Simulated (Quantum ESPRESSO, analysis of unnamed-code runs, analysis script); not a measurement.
**How much does a low cutoff cost V_N in AlN (P6_3mc)? (Quantum ESPRESSO)**

Aim: the levels and formation energies of V_N in AlN (P6_3mc), first at a low plane-wave cutoff, which gives cheap structures, then at a higher one. The model is a cell of 72 host atoms with 1 N taken out.

Method: two cutoffs on one cell, in Quantum ESPRESSO 7.5.

### Step 1. Starting point

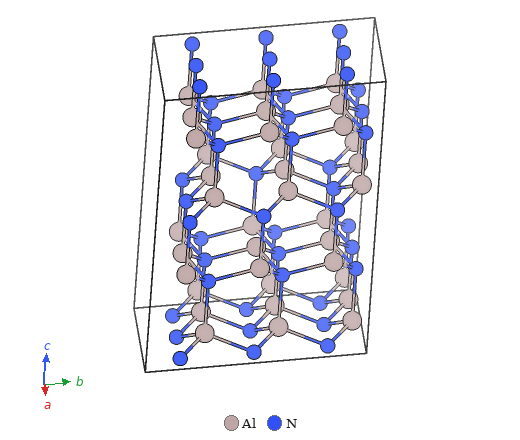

Start, viewed slightly off an axis; aluminium light grey, nitrogen blue. Some periodic images of atoms are drawn too.

The cell holds 71 atoms: 36 Al and 35 N. Its edges and angles: a = 9.345 Å, b = 9.345 Å, c = 9.978 Å, α = 90.0°, β = 90.0°, γ = 120.0°. It derives from AlN (space group P6_3mc). Nearest the centre at fractional (0.556, 0.444, 0.440): Al57 at 1.89 Å, Al26 at 1.89 Å, Al34 at 1.89 Å, Al33 at 1.90 Å, N63 at 3.08 Å, N59 at 3.08 Å, N32 at 3.08 Å, N28 at 3.08 Å.

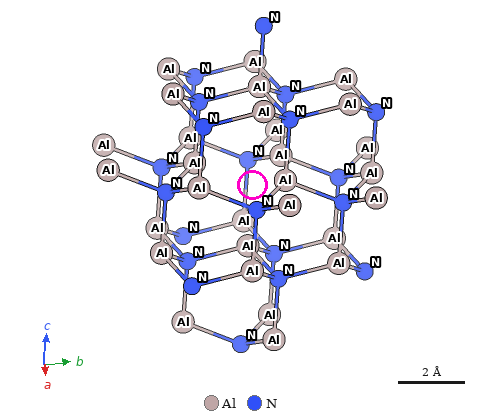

The atoms within 5 Å of the centre. A ring marks the centre wherever it is empty.

Structure file:

```
CELL_PARAMETERS angstrom
9.34497 0.00000 0.00000
-4.67248 8.09298 0.00000
0.00000 0.00000 9.97783
ATOMIC_POSITIONS crystal
Al 0.22222 0.11111 0.24956
Al 0.11111 0.22222 0.49956
N 0.22222 0.11111 0.44044
N 0.11111 0.22222 0.19044
Al 0.22222 0.11111 0.74956
Al 0.11111 0.22222 0.99956
N 0.22222 0.11111 0.94044
N 0.11111 0.22222 0.69044
Al 0.22222 0.44444 0.24956
Al 0.11111 0.55556 0.49956
N 0.22222 0.44444 0.44044
N 0.11111 0.55556 0.19044
Al 0.22222 0.44444 0.74956
Al 0.11111 0.55556 0.99956
N 0.22222 0.44444 0.94044
N 0.11111 0.55556 0.69044
Al 0.22222 0.77778 0.24956
Al 0.11111 0.88889 0.49956
N 0.22222 0.77778 0.44044
N 0.11111 0.88889 0.19044
Al 0.22222 0.77778 0.74956
Al 0.11111 0.88889 0.99956
N 0.22222 0.77778 0.94044
N 0.11111 0.88889 0.69044
Al 0.55556 0.11111 0.24956
Al 0.44444 0.22222 0.49956
N 0.55556 0.11111 0.44044
N 0.44444 0.22222 0.19044
Al 0.55556 0.11111 0.74956
Al 0.44444 0.22222 0.99956
N 0.55556 0.11111 0.94044
N 0.44444 0.22222 0.69044
Al 0.55556 0.44444 0.24956
Al 0.44444 0.55556 0.49956
N 0.44444 0.55556 0.19044
Al 0.55556 0.44444 0.74956
Al 0.44444 0.55556 0.99956
N 0.55556 0.44444 0.94044
N 0.44444 0.55556 0.69044
Al 0.55556 0.77778 0.24956
Al 0.44444 0.88889 0.49956
N 0.55556 0.77778 0.44044
N 0.44444 0.88889 0.19044
Al 0.55556 0.77778 0.74956
Al 0.44444 0.88889 0.99956
N 0.55556 0.77778 0.94044
N 0.44444 0.88889 0.69044
Al 0.88889 0.11111 0.24956
Al 0.77778 0.22222 0.49956
N 0.88889 0.11111 0.44044
N 0.77778 0.22222 0.19044
Al 0.88889 0.11111 0.74956
Al 0.77778 0.22222 0.99956
N 0.88889 0.11111 0.94044
N 0.77778 0.22222 0.69044
Al 0.88889 0.44444 0.24956
Al 0.77778 0.55556 0.49956
N 0.88889 0.44444 0.44044
N 0.77778 0.55556 0.19044
Al 0.88889 0.44444 0.74956
Al 0.77778 0.55556 0.99956
N 0.88889 0.44444 0.94044
N 0.77778 0.55556 0.69044
Al 0.88889 0.77778 0.24956
Al 0.77778 0.88889 0.49956
N 0.88889 0.77778 0.44044
N 0.77778 0.88889 0.19044
Al 0.88889 0.77778 0.74956
Al 0.77778 0.88889 0.99956
N 0.88889 0.77778 0.94044
N 0.77778 0.88889 0.69044
```

Screening for the image-charge correction: ε∞ = (4.51, 4.51, 4.73) along x, y and z, ε0 = (8.19, 8.19, 9.69) along x, y and z, from a response run on this crystal (DFPT, PBEsol, ph.x of Quantum ESPRESSO) at that run's own cell.

The cell's shortest repeat is 9.3 Å.

### Step 2. The charge states at 27 Ry

Each charge needs its own total energy at its own relaxed structure. The first state starts from small random displacements of the atoms near the defect, and the others from the structure of a charge already relaxed. A uniform background keeps charged cells neutral.

Method: Quantum ESPRESSO plane-wave DFT, PBEsol, GBRV 1.5 PBEsol potentials. One state in full; the table below says how the others differ.

pw.in

```
&CONTROL
  calculation = 'relax'
  prefix = 'pwscf'
  outdir = './tmp'
  pseudo_dir = './pseudo'
  tprnfor = .true.
  disk_io = 'low'
  nstep = 70
  forc_conv_thr = 0.0019
  etot_conv_thr = 0.0001
/
&SYSTEM
  ibrav = 0
  nat = 71
  ntyp = 2
  ecutwfc = 27
  ecutrho = 216
  nbnd = 145
  occupations = 'fixed'
  tot_charge = 1
  nosym = .true.
/
&ELECTRONS
  conv_thr = 7d-08
  electron_maxstep = 100
  mixing_beta = 0.5
/
&IONS
  ion_dynamics = 'bfgs'
/
ATOMIC_SPECIES
Al    26.9815 al_pbesol_v1.uspp.F.UPF
N     14.0070 n_pbesol_v1.2.uspp.F.UPF
CELL_PARAMETERS angstrom
   9.3449669904   -0.0000000009    0.0000000000
  -4.6724836455    8.0929788936    0.0000000000
   0.0000000000    0.0000000000    9.9778323648
ATOMIC_POSITIONS crystal
Al     0.2222222233    0.1111111100    0.2495607640
Al     0.1111111100    0.2222222233    0.4995607640
[... 23 atom lines left out ...]
Al     0.4386826118    0.2190301223    0.5013455940
N      0.5543408763    0.1156882151    0.4396885109
N      0.4422107539    0.2256612404    0.1885359723
[... 3 atom lines left out ...]
N      0.4474633302    0.2230563115    0.6861131002
Al     0.5549793251    0.4400864175    0.2527799555
Al     0.4430889166    0.5507114911    0.5025063422
N      0.4417920483    0.5587164153    0.1921192023
[... 3 atom lines left out ...]
N      0.4435886316    0.5503371476    0.6925603900
[... 2 atom lines left out ...]
N      0.5528238936    0.7726819696    0.4376111019
[... 14 atom lines left out ...]
Al     0.7760944726    0.5495672623    0.4994479615
[... 1 atom line left out ...]
N      0.7815619077    0.5598061048    0.1937273129
[... 3 atom lines left out ...]
N      0.7733912292    0.5570828412    0.6909962146
[... 7 atom lines left out ...]
N      0.7777777767    0.8888888900    0.6904392361
K_POINTS crystal
1
0.25 0.25 0.25 1.0
```

pp_potential.in

```
&INPUTPP
  prefix = 'pwscf'
  outdir = './tmp'
  filplot = 'potential.dat'
  plot_num = 11
/
&PLOT
  nfile = 1
  filepp(1) = 'potential.dat'
  iflag = 3
  output_format = 6
  fileout = 'potential.cube'
/
```

Run with:

```console
OMP_NUM_THREADS=1 mpirun -n 4 pw.x -in pw.in > pw.out
OMP_NUM_THREADS=1 mpirun -n 4 pp.x -in pp_potential.in > pp_potential.out
```

Output:

```text
[shortened: banners, details of potentials and solvers, and blank lines are left out]
     bravais-lattice index     =            0
     lattice parameter (alat)  =      17.6594  a.u.
     unit-cell volume          =    5092.3587 (a.u.)^3
     number of atoms/cell      =           71
     number of atomic types    =            2
     number of electrons       =       282.00
     number of Kohn-Sham states=          145
     kinetic-energy cutoff     =      27.0000  Ry
     charge density cutoff     =     216.0000  Ry
     scf convergence threshold =      7.0E-08
     mixing beta               =       0.5000
     number of iterations used =            8  plain     mixing
     energy convergence thresh.=      1.0E-04
     force convergence thresh. =      1.9E-03
     Exchange-correlation= SLA  PW   PSX  PSC
                           (   1   4  10   8   0   0   0)
     nstep                     =           70
     crystal axes: (cart. coord. in units of alat)
               a(1) = (   1.000000  -0.000000   0.000000 )
[...]
total energy              =    -950.63203257 Ry
     estimated scf accuracy    <          7.0E-10 Ry
     iteration #  7     ecut=    27.00 Ry     beta= 0.50
[...]
k = 0.2500 0.4330 0.2341 ( 12071 PWs)   bands (ev):
    -7.9679  -7.6571  -7.6440  -7.5126  -7.2320  -7.2254  -6.8435  -6.8176
[...]
highest occupied, lowest unoccupied level (ev):     7.2479   10.6407
!    total energy              =    -950.63203257 Ry
     estimated scf accuracy    <          8.3E-11 Ry
[...]
convergence has been achieved in   7 iterations
     Forces acting on atoms (cartesian axes, Ry/au):
     atom    1 type  1   force =     0.00074842    0.00023645    0.00000533
[...]
Total force =     0.004706     Total SCF correction =     0.000016
[...]
bfgs converged in   9 scf cycles and   8 bfgs steps
[...]
End of BFGS Geometry Optimization
     Final energy             =    -950.6320325705 Ry
[...]
ATOMIC_POSITIONS (crystal)
Al               0.2203585628        0.1103036766        0.2493856627
[...]
JOB DONE.
```

The job ended after 3.6 min (4 MPI ranks of Arm Neoverse V1, shared host; peak memory 0.98 GiB; 14 min of CPU time).

The runs, on 4 MPI ranks of Arm Neoverse V1, shared host:

```csv
charge,moment held (μB),k-points,occupations,outcome,force calls,largest force component (eV/Å),time
+1,no spin,"one point at (¼, ¼, ¼)",fixed,converged,9,0.033,3.6 min
+3,no spin,"one point at (¼, ¼, ¼)",fixed,converged,16,0.041,6.6 min
+2,1,"one point at (¼, ¼, ¼)",fixed,converged,13,0.048,10 min
```

### Step 3. The charge states at 40 Ry

Each charge needs its own total energy at its own relaxed structure. These runs start from structures relaxed at a lower cutoff in the same cell. A uniform background keeps charged cells neutral.

Method: Quantum ESPRESSO plane-wave DFT, PBEsol, GBRV 1.5 PBEsol potentials. One state in full; the table below says how the others differ.

pw.in

```
&CONTROL
  calculation = 'relax'
  prefix = 'pwscf'
  outdir = './tmp'
  pseudo_dir = './pseudo'
  tprnfor = .true.
  disk_io = 'low'
  nstep = 70
  forc_conv_thr = 0.00097
  etot_conv_thr = 0.0001
/
&SYSTEM
  ibrav = 0
  nat = 71
  ntyp = 2
  ecutwfc = 40
  ecutrho = 324
  nbnd = 145
  occupations = 'fixed'
  tot_charge = 1
  nosym = .true.
/
&ELECTRONS
  conv_thr = 7d-08
  electron_maxstep = 100
  mixing_beta = 0.5
/
&IONS
  ion_dynamics = 'bfgs'
/
ATOMIC_SPECIES
Al    26.9815 al_pbesol_v1.uspp.F.UPF
N     14.0070 n_pbesol_v1.2.uspp.F.UPF
CELL_PARAMETERS angstrom
   9.3449669907   -0.0000000009    0.0000000000
  -4.6724836458    8.0929788935    0.0000000000
   0.0000000000    0.0000000000    9.9778323650
ATOMIC_POSITIONS crystal
Al     0.2203585628    0.1103036766    0.2493856627
Al     0.1095314289    0.2207276836    0.5004085335
[... 23 atom lines left out ...]
Al     0.4409948493    0.2160680810    0.5004095935
[... 1 atom line left out ...]
N      0.4442505852    0.2220964536    0.1927954112
[... 3 atom lines left out ...]
N      0.4448123066    0.2229523556    0.6890720124
Al     0.5552073726    0.4444483306    0.2432673837
Al     0.4415689200    0.5573409697    0.5007592036
N      0.4443070586    0.5553066177    0.1923209287
Al     0.5552408074    0.4439727246    0.7510858611
[... 2 atom lines left out ...]
N      0.4448059889    0.5542445398    0.6895481565
[... 2 atom lines left out ...]
N      0.5559072398    0.7767797559    0.4399501939
[... 14 atom lines left out ...]
Al     0.7828997401    0.5579754872    0.5004925047
[... 1 atom line left out ...]
N      0.7776079605    0.5553702233    0.1929167832
[... 3 atom lines left out ...]
N      0.7762597086    0.5543871613    0.6892443396
[... 7 atom lines left out ...]
N      0.7776500346    0.8882350065    0.6905826809
K_POINTS crystal
1
0.25 0.25 0.25 1.0
```

pp_potential.in is that of step 2.

Output:

```text
[shortened: banners, details of potentials and solvers, and blank lines are left out]
[banner, memory and clock lines left out]
     bravais-lattice index     =            0
     lattice parameter (alat)  =      17.6594  a.u.
     unit-cell volume          =    5092.3587 (a.u.)^3
     number of atoms/cell      =           71
     number of atomic types    =            2
     number of electrons       =       282.00
     number of Kohn-Sham states=          145
     kinetic-energy cutoff     =      40.0000  Ry
     charge density cutoff     =     324.0000  Ry
     scf convergence threshold =      7.0E-08
     mixing beta               =       0.5000
     number of iterations used =            8  plain     mixing
     energy convergence thresh.=      1.0E-04
     force convergence thresh. =      9.7E-04
     Exchange-correlation= SLA  PW   PSX  PSC
                           (   1   4  10   8   0   0   0)
     nstep                     =           70
     crystal axes: (cart. coord. in units of alat)
[...]
iteration #  2     ecut=    40.00 Ry     beta= 0.50
     total energy              =    -951.27432308 Ry
     estimated scf accuracy    <       0.00000043 Ry
     iteration #  3     ecut=    40.00 Ry     beta= 0.50
[...]
k = 0.2500 0.4330 0.2341 ( 21770 PWs)   bands (ev):
    -7.9405  -7.6284  -7.6156  -7.4838  -7.2022  -7.1951  -6.8116  -6.7856
[...]
highest occupied, lowest unoccupied level (ev):     7.2367   10.6367
!    total energy              =    -951.27432315 Ry
     estimated scf accuracy    <       0.00000006 Ry
[...]
convergence has been achieved in   3 iterations
     Forces acting on atoms (cartesian axes, Ry/au):
     atom    1 type  1   force =     0.00054360    0.00009517    0.00011079
[...]
Total force =     0.003590     Total SCF correction =     0.000549
[...]
bfgs converged in   2 scf cycles and   1 bfgs steps
[...]
End of BFGS Geometry Optimization
     Final energy             =    -951.2743231524 Ry
[...]
ATOMIC_POSITIONS (crystal)
Al               0.2204064322        0.1103173201        0.2493835555
```

The job ended after 95 s (4 MPI ranks; peak memory 1.3 GiB).

The runs, on 4 MPI ranks of Arm Neoverse V1, shared host:

```csv
charge,moment held (μB),k-points,occupations,outcome,force calls,largest force component (eV/Å),time
+1,no spin,"one point at (¼, ¼, ¼)",fixed,converged,2,0.024,95 s
+3,no spin,"one point at (¼, ¼, ¼)",fixed,converged,3,0.022,2 min
+2,1,"one point at (¼, ¼, ¼)",fixed,converged,5,0.021,6.3 min
```

### Step 4. Corrections

A charged cell interacts with its periodic copies and the background. The energy of a point charge, screened by the host's static dielectric constant, removes the leading part. The potential at far atoms (Gaussian weight of 0.7 Å), less the host's and less the model's, gives a shift, which enters times the charge. Each cutoff has its own host run, band edges and elemental references.

The cutoff of 27 Ry, by state, in eV:

```csv
charge,moment (μB),"energy over the host, electrons at the valence top",point-charge term,shift at far sites,its spread,correction
+1,0,275.880,0.261,-0.132,0.022,0.129
+3,0,274.336,2.348,-0.300,0.126,1.448
+2,1,275.236,1.044,-0.209,0.062,0.625
```

The cutoff of 40 Ry, by state, in eV:

```csv
charge,moment (μB),"energy over the host, electrons at the valence top",point-charge term,shift at far sites,its spread,correction
+1,0,276.125,0.261,-0.131,0.022,0.130
+3,0,274.569,2.348,-0.300,0.126,1.447
+2,1,275.474,1.044,-0.207,0.064,0.629
```

### Step 5. Side by side

Gap and levels in eV, each from its own valence top; in brackets without the correction:

```csv
cutoff,gap,(+3/+2),(+2/+1)
27 Ry,4.038,0.077 (0.900),0.148 (0.644)
40 Ry,4.075,0.087 (0.905),0.152 (0.651)
```

Formation energies in eV, Fermi level at the valence top, the exchanged atoms taken from or given to their elements:

```csv
charge,27 Ry,40 Ry,difference
+3,2.749,2.714,-0.035
+2,2.826,2.801,-0.025
+1,2.974,2.954,-0.020
```

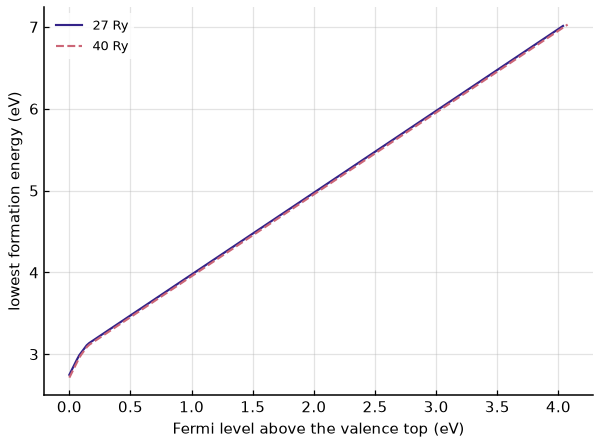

Lowest formation energy against the Fermi level, by cutoff.

### Step 6. Results

```yaml
difference_in_the_gap: 0.037 eV
largest_difference_in_a_level: 0.010 eV
largest_difference_in_a_formation_energy: 0.035 eV
```

**Reading.** The corrected levels differ by at most 0.010 eV, at (+3/+2), the gaps by 0.037 eV and the formation energies by 0.035 eV. The cutoff of 27 Ry gives (+3/+2) at 0.08 and (+2/+1) at 0.15 eV from the valence top, in doubt (see the remarks), in a gap of 4.04 eV (charges +1 to +3 were run). The cutoff of 40 Ry gives (+3/+2) at 0.09 and (+2/+1) at 0.15 eV from the valence top, in doubt (see the remarks), in a gap of 4.08 eV (charges +1 to +3 were run). From the first structures the second relaxations gained under 0.001 eV. The remarks that follow take the numbers of the cutoff of 40 Ry. (+3/+2) lies within 0.15 eV of a band edge, inside the error of the method. At this k-point the host supercell misses the unit cell's energy on a dense mesh by 0.016 eV an atom, so the levels may move on a mesh. The largest move off an ideal site is 0.1 Å at charge +1 and 0.6 Å at +3; each charge was relaxed from one start, so a lower structure may have been missed. At charge +1, the lowest that was run, an empty one-electron level stands about 3.7 eV above the valence top, so further levels may lie in the gap at charges that weren't run. The potential shift scatters over the far sites; times the charge that is up to 0.38 eV, a measure of how far the corrections hold. Under Al-rich conditions the lowest formation energy of the charges run is negative for Fermi levels from 0.00 to 0.09 eV. The elemental reference is the N2 molecule, taken at 0 K, with no correction of the binding and no zero-point energy. Core time for the states listed: 82 min with the cutoff of 27 Ry, the first from displaced ideal sites and the others chained to it, 40 min with the cutoff of 40 Ry from relaxed ones, on shared hosts. Two cutoffs alone don't show that the higher one is converged. Keep in mind: one k-point off the zone centre stands for the whole zone; PBEsol makes the gap too small and tends to spread out bound carriers.

[Logs are printed without paths, hosts, clocks, repeated set-up lines and the standing remarks that a program may print on its own settings, such as how far it seeks lower states.]

[Hosts, paths, dates, database ids (printed as entryN), source tags and the programs' standing remarks are cut or masked in the printed files.]

[Where a table of states has a column of steps, it counts the stored structures, which are thinned; the runs took as many ionic steps or more.]

[For some hosts the program warned that the k-mesh of the response run may be too coarse for force constants and the static dielectric constant; such warnings are not shown here.]
